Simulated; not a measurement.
**A convergence test on AlAs (F-43m): wavefunction cutoff**

How far can the wavefunction cutoff be lowered for the gap of AlAs (F-43m)?

Calculated with an electronic-structure code; DFT, PBE, plane waves, PAW; PAW set soft_1.

## 1. The structure

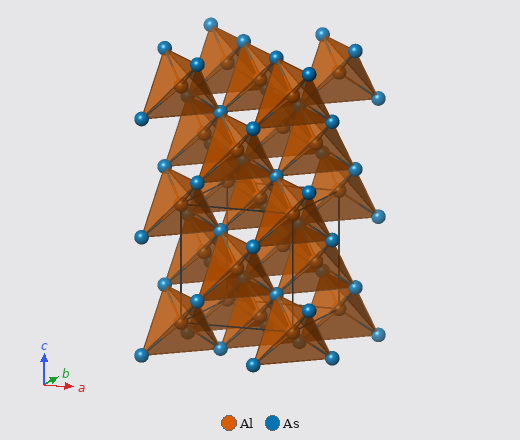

Start, viewed slightly off an axis; aluminium orange, arsenic blue. 1×1×2 cells are drawn. This picture shows the conventional cell, with its axes. Some periodic images of atoms are drawn too.

The cell and positions come from the Crystallography Open Database and are kept as given unless a step says otherwise.

## 2. Wavefunction cutoff: 190 eV

input.yaml reads:

```yaml
crystal:
  lattice:
    - [0.0, 2.8304, 2.8304]
    - [2.8304, 0.0, 2.8304]
    - [2.8304, 2.8304, 0.0]
  atoms:
    - { symbol: Al, position: [0.0, 0.0, 0.0] }
    - { symbol: As, position: [0.25, 0.25, 0.25] }
kpoints:
  mp_grid: { grid: [8, 8, 8] }
  band_path:
    path:
      - [0.0, 0.0, 0.0]
      - [-0.5, -0.5, 0.0]
      - [-0.375, -0.375, 0.25]
      - [-0.375, 0.0, 0.375]
      - [0.0, 0.0, 0.5]
      - [-0.5, -0.25, 0.25]
    npoints: 1
hamiltonian:
  xc: pbe
  pseudopotentials: { kind: paw, paw: { folder: soft_1 } }
scf:
  occupations: { method: fermi_dirac, width: 0.02 }
  n_extra_bands: 4
  max_iter: 80
output:
  eigenvalues: true
basis:
  ecutwfc: 190.0
```

Started as:

```
$ dft run input.yaml --threads 3 --pin off --max-ram 92160MiB --backend cuda --events-out ev --progress --plain --runs-dir out --devices 1 --max-vram 13GiB
```

Numbers of over 12 decimals in the logs are rounded to 6 here.

Output:

```text
Warning: basis.ecutwfc = 190 eV is below the records' recommended 420 eV, and the density's cutoff is lower with it unless basis.ecutrho_ratio is high enough to keep the records' density cutoff: compare with a run at a higher cutoff
Warning: basis.ecutrho_ratio 4 (ecutrho = 760 eV, dense FFT grid 18×18×18): the grid does not resolve the core-correction charge of As (measure 0.09 e/Å^2.5); warned from 0.08. The energy and each atom's force then go with where the atoms sit on the grid: [figures from the program's tests cut] If this deck is also warned that a cutoff or its ratio is below what is recommended, mend that before anything below. First try basis.xc_grid, which is 1 on this run (the dense grid itself), where it is not refused (2, then 3). Above 1 the core-correction charge is laid on the exchange–correlation grid, and this warning is never given, whether or not the level is enough: [rest of the remark cut]
scf.n_extra_bands = 4 over 9 filled bands (N_el = 18.0): the run solves 13 bands
GPUs: using 1 of 1 available (devices: 1).
Engine: dft, x86_64-unknown-linux-gnu
Pseudopotentials: kind: paw
Pseudopotential: Al, paw, valence charge 3, recommended cutoff 420 eV (normal), soft_1/Al.paw
Pseudopotential: As, paw, valence charge 15, recommended cutoff 420 eV (normal), soft_1/As.paw
Functional definition: PBE
  parameter kappa = 0.804
  parameter beta = 0.066725
  exchange = pbe_x(kappa = kappa, mu = beta*pi^2/3)
  correlation = pbe_c(beta = beta)
device memory: the entry about to start is reckoned to put 0.6 GiB on a device that reports 43.3 GiB free (of which the cap on the GPU budget leaves the run 13.0 GiB)
GPU FFT provider: cuFFT
GPU libraries: cuBLAS 13.8.2, cuFFT 12.4.0, cuSOLVER 12.3.4
Crystal: 2 atoms, lattice volume = 45.350 Å³
Basis set: ecut = 190 eV, 283 PW (Γ)
Bands: 13, of which v1, the nominal top of the filled ones, is band 9 counted from 1 (8 counted from 0)
Symmetry: 24 space group operations
Space group: F-43m (ITA 216), of the structure as read, at distance tolerance 3.6e-5 Å
k-points: 29 of 512 (time reversal used)
Non-local potential: Al, projectors of the file, l = 0: 2, l = 1: 2, l = 2: 1
Non-local potential: As, projectors of the file, l = 0: 2, l = 1: 2, l = 2: 3, l = 3: 1
PAW form: soft (Blöchl's): semilocal exchange-correlation on the pseudo side does not see the compensation charge
PAW one-centre angular grid: Al, 110 points (default); XC on 64 Gauss nodes
PAW one-centre angular grid: As, 590 points (default); XC on 64 Gauss nodes
Initial density: superposition of atomic densities (chi_scale 0.1, normalization cell, long waves kept (reshape's long-wave potential 0.00 eV rms))
Initial wavefunctions: pseudopotential atomic-orbital guess
GPU buffer pool allocated for 5832 grid points (all kernels)
GPU transforms: local potential and band sums: pruned to the plane-wave sphere, on 18×18×18
Functional: x = pbe(κ = 0.804, μ = 0.219515), c = pbe(β = 0.066725)
SCF iter   1: F=—  HF=-5389.155334 eV  |F-HF|=—  |Δ(HF+E_count)|=         —  Δρ=3.93e-2  dr2=6.76e-1  ethr=3.10e-3  ⟨swp⟩=4.4  Hψ=2017  notcnv=0
preconditioner: auto → none  [insulator: Δε(μ)=1.870 eV  Ē_g=10.244 eV  σ=0.020 eV  W_gap=1.00  n_scr=14 (ndim 8)  ℏωp=15.6 eV  f_vac=0.000  D(μ)=0.00/eV (n_scr^D=0)  ε∞_Penn≈3.3]
SCF iter   2: F=—  HF=-5387.503573 eV  |F-HF|=—  |Δ(HF+E_count)|=    1.65e0  Δρ=1.78e-2  dr2=1.70e-1  ethr=3.10e-3  ⟨swp⟩=2.0  Hψ=982  notcnv=0
SCF iter   3: F=—  HF=-5387.291610 eV  |F-HF|=—  |Δ(HF+E_count)|=   2.12e-1  Δρ=5.41e-3  dr2=1.25e-2  ethr=9.46e-4  ⟨swp⟩=2.0  Hψ=754  notcnv=0
SCF iter   4: F=—  HF=-5387.286907 eV  |F-HF|=—  |Δ(HF+E_count)|=   4.70e-3  Δρ=1.48e-3  dr2=6.16e-4  ethr=6.97e-5  ⟨swp⟩=2.9  Hψ=976  notcnv=0
SCF iter   5: F=—  HF=-5387.286853 eV  |F-HF|=—  |Δ(HF+E_count)|=   5.35e-5  Δρ=2.91e-4  dr2=1.39e-5  ethr=3.42e-6  ⟨swp⟩=2.0  Hψ=479  notcnv=0
SCF iter   6: F=—  HF=-5387.286878 eV  |F-HF|=—  |Δ(HF+E_count)|=   2.41e-5  Δρ=2.11e-5  dr2=1.02e-7  ethr=7.73e-8  ⟨swp⟩=3.0  Hψ=679  notcnv=0
SCF iter   7: F=-5387.286878 eV  HF=-5387.286878 eV  |F-HF|=3.33e-10  |Δ(HF+E_count)|=   1.73e-7  Δρ=9.89e-7  dr2=5.27e-10  ethr=5.56e-10  ⟨swp⟩=3.0  Hψ=1246  notcnv=0
SCF 1 converged in 7 iterations: F = -5387.286878 eV  dr2 = 5.27e-10
[...]
device memory: the entry about to start is reckoned to put 0.6 GiB on a device that reports 43.1 GiB free (of which the cap on the GPU budget leaves the run 13.0 GiB)
NSCF: frozen V_eff on 6 k-points
SCF converged after 7 iterations
Free energy (F): -5387.286878 eV
Harris-Foulkes:  -5387.286878 eV  (|F-HF|=3.33e-10)
Internal energy: -5387.286878 eV  (E = F + TS)
E sigma→0 (E₀):  -5387.286878 eV
Fermi energy:    6.764932 eV
--- Per-component energies (eV) ---
  E_band       = -321.057486
  E_kinetic    = 123.685198
  E_local      = -2393.335537  (includes V_loc(G=0)·N_el)
  E_nonlocal   = -321.114326
  E_hartree    = 1308.936207
  E_xc         = -108.803577
  E_vxc        = -103.726430  (∫ρ·V_xc dr)
  E_paw        = -2540.276243  (= ΣΔE_a)
  E_vpaw       = -244.395440  (= ΣTr[D̂ρ^β])
  E_aug_tail   = -0.042540  (compensation charges beyond the density's cutoff)
  E_ewald      = -1456.336059
  E_smearing   = -0.000000  (= −TS)
  E_closure    = -0.000000  (closes the sum)
  Σ components = -5387.286878   (vs F -5387.286878, Δ=0.00e0)
--- Band table (eV; the first three rows and the last of 29) ---
  k-point 0: bands = [... 5 lower, -5.9612, 5.9754, 5.9754, 5.9754, 7.8084, 10.6273, 10.6273, 10.6273]
  k-point 1: bands = [... 5 lower, -5.8085, 4.5324, 5.8273, 5.8273, 8.6775, 10.8630, 10.9212, 10.9212]
  k-point 2: bands = [... 5 lower, -5.3964, 2.6019, 5.5282, 5.5282, 8.6248, 11.2295, 11.2295, 12.4308]
  k-point 28: bands = [... 5 lower, -4.0346, 0.9331, 2.8822, 3.2523, 10.3789, 11.7277, 11.8581, 12.4321]
```

The job ended after 3.4 s (1 × NVIDIA H100 80GB HBM3 (shared by 6 runs) with 3 threads of AMD EPYC 7R13 (Zen 3), shared host; peak memory 0.88 GiB; 3 s of CPU time).

This step gave:

```yaml
gap: 1.579 eV
valence_top_at: Γ
conduction_bottom_at: X
least_direct_gap: 1.833 eV
```

The gap is indirect, with the least direct gap 0.25 eV higher.

## 3. Wavefunction cutoff: 290 eV

Edit input.yaml of step 2 so:

```diff
@@ -23,3 +23,3 @@
 scf:
-  occupations: { method: fermi_dirac, width: 0.02 }
+  occupations: { method: fixed }
   n_extra_bands: 4
@@ -29,2 +29,2 @@
 basis:
-  ecutwfc: 190.0
+  ecutwfc: 290.0
```

Output:

```text
[...]
GPUs: using 1 of 1 available (devices: 1).
[...]
GPU FFT provider: cuFFT
GPU libraries: cuBLAS 13.8.2, cuFFT 12.4.0, cuSOLVER 12.3.4
Crystal: 2 atoms, lattice volume = 45.350 Å³
Basis set: ecut = 290 eV, 531 PW (Γ)
Bands: 13, of which v1, the nominal top of the filled ones, is band 9 counted from 1 (8 counted from 0)
[... 1 set-up line as in the run before ...]
[...]
Fermi energy:    6.109644 eV
[...]
--- Band table (eV; the first three rows and the last of 29) ---
  k-point 0: bands = [... 5 lower, -5.7575, 6.1096, 6.1096, 6.1096, 8.1540, 10.4229, 10.4229, 10.4229]
  k-point 1: bands = [... 5 lower, -5.6046, 4.6860, 5.9504, 5.9504, 8.9058, 10.7042, 10.7042, 10.8280]
  k-point 2: bands = [... 5 lower, -5.1809, 2.7304, 5.6354, 5.6354, 8.7348, 11.0461, 11.0461, 12.5720]
  k-point 28: bands = [... 5 lower, -3.7625, 1.0304, 2.9427, 3.3003, 10.4437, 11.7654, 11.8344, 12.1902]
[key lines of the parts left out:]
SCF converged after 7 iterations
Free energy (F): -5394.481201 eV
```

Run time: 5.5 s. Hardware: 1 × NVIDIA H100 80GB HBM3 (shared by 6 runs) with 3 threads; peak memory 0.86 GiB; 4.8 s of CPU time.

Numbers from this step:

| Property | Result |
| --- | --- |
| gap | 1.455 eV |
| valence top at | Γ |
| conduction bottom at | X |
| least direct gap | 2.044 eV |

The gap is 1.455 eV, −0.124 eV from the run before at this level.

## 4. Wavefunction cutoff: 420 eV (the default)

input.yaml, the sections that differ from step 3:

```yaml
kpoints:
  mp_grid: { grid: [8, 8, 8] }
  band_path:
    path:
      - [[0.0, 0.0, 0.0], [-0.5, -0.5, 0.0], [-0.375, -0.375, 0.25]]
      - [[-0.375, 0.0, 0.375], [0.0, 0.0, 0.0], [0.0, 0.0, 0.5], [-0.5, -0.25, 0.25], [-0.5, -0.5, 0.0]]
    npoints: 10
scf:
  occupations: { method: fermi_dirac, width: 0.02 }
  n_extra_bands: 4
output:
  eigenvalues: true
  write_density: true
  write_potential: true
  elf: true
  volumetric_format: npy
# crystal, hamiltonian: as in step 3
# basis: removed
```

Output:

```text
[...]
GPUs: using 1 of 1 available (devices: 1).
[...]
GPU FFT provider: cuFFT
GPU libraries: cuBLAS 13.8.2, cuFFT 12.4.0, cuSOLVER 12.3.4
Crystal: 2 atoms, lattice volume = 45.350 Å³
Basis set: ecut = 420 eV, 893 PW (Γ)
Bands: 13, of which v1, the nominal top of the filled ones, is band 9 counted from 1 (8 counted from 0)
[... 1 set-up line as in the run before ...]
[...]
Fermi energy:    6.832437 eV
[...]
--- Band table (eV; the first three rows and the last of 29) ---
  k-point 0: bands = [... 5 lower, -5.7517, 6.1098, 6.1098, 6.1098, 8.1662, 10.4135, 10.4135, 10.4135]
  k-point 1: bands = [... 5 lower, -5.5992, 4.6870, 5.9498, 5.9498, 8.9120, 10.6947, 10.6947, 10.8166]
  k-point 2: bands = [... 5 lower, -5.1762, 2.7319, 5.6336, 5.6336, 8.7349, 11.0344, 11.0344, 12.5668]
  k-point 28: bands = [... 5 lower, -3.7583, 1.0346, 2.9419, 3.2974, 10.4384, 11.7611, 11.8253, 12.1765]
[key lines of the parts left out:]
SCF converged after 7 iterations
Free energy (F): -5394.610024 eV
```

Elapsed: 4.9 s, on 1 × NVIDIA H100 80GB HBM3 (shared by 6 runs) with 3 threads; peak memory 0.89 GiB; 3.4 s of CPU time.

This step gave:

- gap: 1.445 eV
- valence top at: Γ
- conduction bottom at: X
- least direct gap: 2.056 eV

The gap is 1.445 eV, −0.010 eV from the run before at this level.

## 5. Wavefunction cutoff: 630 eV

input.yaml, the sections that differ from step 4:

```yaml
kpoints:
  mp_grid: { grid: [8, 8, 8] }
  band_path:
    path:
      - [0.0, 0.0, 0.0]
      - [-0.5, -0.5, 0.0]
      - [-0.375, -0.375, 0.25]
      - [-0.375, 0.0, 0.375]
      - [0.0, 0.0, 0.5]
      - [-0.5, -0.25, 0.25]
    npoints: 1
scf:
  occupations: { method: fixed }
  n_extra_bands: 4
  max_iter: 80
basis:
  ecutwfc: 630.0
# crystal, hamiltonian, output: as in step 4
```

Output:

```text
[...]
GPUs: using 1 of 1 available (devices: 1).
[...]
GPU FFT provider: cuFFT
GPU libraries: cuBLAS 13.8.2, cuFFT 12.4.0, cuSOLVER 12.3.4
Crystal: 2 atoms, lattice volume = 45.350 Å³
Basis set: ecut = 630 eV, 1639 PW (Γ)
Bands: 13, of which v1, the nominal top of the filled ones, is band 9 counted from 1 (8 counted from 0)
[... 1 set-up line as in the run before ...]
[...]
Fermi energy:    6.109751 eV
[...]
--- Band table (eV; the first three rows and the last of 29) ---
  k-point 0: bands = [... 5 lower, -5.7518, 6.1098, 6.1098, 6.1098, 8.1661, 10.4133, 10.4133, 10.4133]
  k-point 1: bands = [... 5 lower, -5.5993, 4.6869, 5.9497, 5.9497, 8.9119, 10.6944, 10.6944, 10.8164]
  k-point 2: bands = [... 5 lower, -5.1762, 2.7319, 5.6335, 5.6335, 8.7347, 11.0342, 11.0342, 12.5666]
  k-point 28: bands = [... 5 lower, -3.7583, 1.0345, 2.9418, 3.2973, 10.4382, 11.7610, 11.8250, 12.1762]
[key lines of the parts left out:]
SCF converged after 7 iterations
Free energy (F): -5394.610770 eV
```

Wall time 5.7 s (1 × NVIDIA H100 80GB HBM3 (shared by 6 runs) with 3 threads); peak memory 0.88 GiB; 4.8 s of CPU time.

This step gave:

```
gap                  : 1.445 eV
valence top at       : Γ
conduction bottom at : X
least direct gap     : 2.056 eV
```

The gap is 1.445 eV, as in the run before at this level.

## 6. The series

Differences are against the last row; a negative gap means that bands overlap, and a run with a band path holds that path's time. Times are wall times on 1 × NVIDIA H100 80GB HBM3 (shared by 6 runs) with 3 threads of AMD EPYC 7R13 (Zen 3), shared host, good to a factor of about two.

```
wavefunction cutoff  gap (eV)  direct gap (eV)  gap error (eV)  energy error (meV/atom)  irreducible k   time
             190 eV     1.579            1.833          +0.134                  +3661.9             29  3.4 s
             290 eV     1.455            2.044          +0.010                    +64.8             29  5.5 s
             420 eV     1.445            2.056         +0.0001                     +0.4             29  4.9 s
             630 eV     1.445            2.056          +0.000                     +0.0             29  5.7 s
```

## 7. What came out

| Item | Value |
| --- | --- |
| 190 eV | 1.579 eV |
| 290 eV | 1.455 eV |
| 420 eV | 1.445 eV |
| 630 eV | 1.445 eV |

What this shows: The gap holds to 0.02 eV from 290 eV on. At 190 eV the gap is off by +0.134 eV and the energy by +3662 meV/atom.

[Paths, hosts, dates, memory and timing lines, banners, echoed tables and standing remarks are left out of the program output.]

[Logs are printed without paths, hosts, clocks, repeated set-up lines and the standing remarks that a program may print on its own settings, such as how far it seeks lower states.]

[Runs of the session that timed out or met a known fault of the program may be left out.]

[Cells called generated may have been cut or substituted from an entry of the Crystallography Open Database or the Materials Project.]

[Hosts, paths, dates, database ids (printed as entryN), source tags and the programs' standing remarks are cut or masked in the printed files.]
